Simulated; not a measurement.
**SiGeN (quartet): inputs that go wrong**

3 inputs are run for SiGeN (quartet) as typed; the log has to tell whether the result can be used and what must change.

The runs use an electronic-structure code, Gaussian basis; the settings change from run to run.

23 further runs of the same task are left out: 10 that didn't finish, 13 set aside as unsound or not needed.

## (1) The geometry

The geometry is a PBE0/def2-TZVP stationary point (not a proven minimum). No spin-orbit coupling is included. The filled d shell of Ge may be among the frozen orbitals whatever the setting's name suggests; the logs give the count.

3 atoms, charge 0, spin multiplicity 4.

Atoms are counted from 1 here; the program's logs count them from 0.

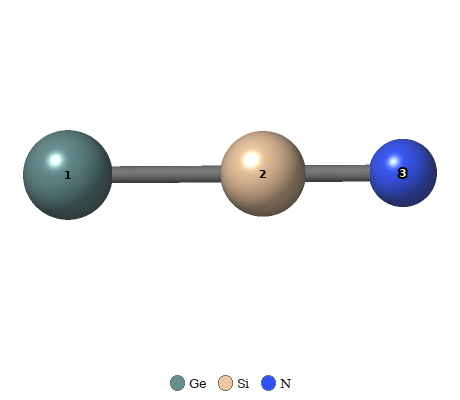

The structure; germanium teal, silicon light orange, nitrogen blue; atoms are numbered from 1 in the order of the file.

## (2) Attempt 1

in.yaml

```yaml
crystal:
  periodic: [false, false, false]
  atoms:
    - {symbol: Ge, position_ang: [0.000000, 0.000000, 2.097500]}
    - {symbol: Si, position_ang: [0.000000, 0.000000, -0.218800]}
    - {symbol: N, position_ang: [0.000000, 0.000000, -1.878700]}
basis:
  gaussian: {orbitals: cc-pVDZ}
magnetization: {spin_polarized: false, initial_magnetization: 7}
correlation: {method: mp2, electrons: outside_noble_gas}
scf: {lower_state_search: full}
```

Started as:

```bash
> dft run in.yaml --threads 1 --pin off --events-out ev --progress --plain --max-ram 2393MiB
```

Log (excerpt; [...] marks lines left out):

```text
Functional definition: HF
  name "HF"
  cite "Fock, Z. Phys. 61, 126 (1930) doi:10.1007/BF01340294"
  parent pbe
[...]
650 factors; integrals over basis functions are off by at most 6.4e-4 eV
[...]
mean field -65808.01606740 eV, -2418.3999842016 hartree, gradient 2.6e-6 eV, S^2 15.750000; 19 other end points of the search recorded, 0 dependent functions left out
[...]
20 core orbitals not correlated: weight in the atoms' cores, before any rotation towards them, 1.000 or more for the frozen orbitals, at most 0.000 for the correlated occupied ones
reference -65808.01606740 eV, -2418.3999842016 hartree; 10, 3 occupied and 29, 36 virtual orbitals, 650 factors
second order -5.09585367 eV of doubles, -0.15874816 eV of singles
Total energy: -65813.27066923 eV, -2418.5930872573 hartree
```

Wall time 18 s (1 thread of Arm Neoverse V1, shared host).

**Diagnosis.** The run converged, which proves nothing about the input. Far too many unpaired electrons are asked for. Its energy belongs to the state of multiplicity 8, not to the quartet that was meant. Fix: set initial_magnetization to that of the wanted state.

## (3) Attempt 2

in.yaml

```yaml
crystal:
  periodic: [false, false, false]
  atoms:
    - {symbol: Ge, position_ang: [0.000000, 0.000000, 2.097500]}
    - {symbol: Si, position_ang: [0.000000, 0.000000, -0.218800]}
    - {symbol: N, position_ang: [0.000000, 0.000000, -1.878700]}
basis:
  gaussian: {orbitals: def2-mTZVP}
magnetization: {spin_polarized: true, initial_magnetization: 4}
correlation: {method: ccsd, electrons: outside_noble_gas, diis_vectors: 12}
output: {forces: true}
```

The command is unchanged.

Log:

```text
Error: a molecule whose nuclei and cores have a total charge of 53 cannot have a net charge of 0 together with 4 unpaired electrons
```

Run time: 0.03 s. Hardware: 1 thread of Arm Neoverse V1, shared host.

**Diagnosis.** The run was refused. The number of unpaired electrons doesn't fit the electron count. To mend it, make charge and initial_magnetization agree.

## (4) Attempt 3

in.yaml

```yaml
crystal:
  periodic: [false, false, false]
  atoms:
    - {symbol: Ge, position_ang: [0.000000, 0.000000, 2.097500]}
    - {symbol: Si, position_ang: [0.000000, 0.000000, -0.218800]}
    - {symbol: N, position_ang: [0.000000, 0.000000, -1.878700]}
basis:
  gaussian: {orbitals: cc-pVDZ}
magnetization: {spin_polarized: false, initial_magnetization: 3}
correlation: {method: sc_nevpt2, electrons: valence, active_space: {window: {electrons: 5, orbitals: 5}, states: [{multiplicity: 4, weights: [1, 1]}], root: 2}}
```

Same command.

Log:

```text
Error: the active space averages no state 2, counted from zero
```

Wall time 0.03 s (1 thread of Arm Neoverse V1, shared host).

Diagnosis: The run was refused. The root asked for lies beyond the states averaged. Fix: average more states or name a lower root.

## (5) How the runs ended

```csv
attempt,level,ended,cause,time
1,MP2 on ROHF/cc-pVDZ,converged,far too many unpaired electrons are asked for,18 s
2,CCSD on UHF/def2-mTZVP,refused,the number of unpaired electrons doesn't fit the electron count,0.03 s
3,"NEVPT2(5,5)/cc-pVDZ",refused,the root asked for lies beyond the states averaged,0.03 s
```

1 converged, 2 refused. The input that converges on a wrong geometry or spin is the dangerous one: no error points at it, so geometry and ⟨S²⟩ have to be checked.
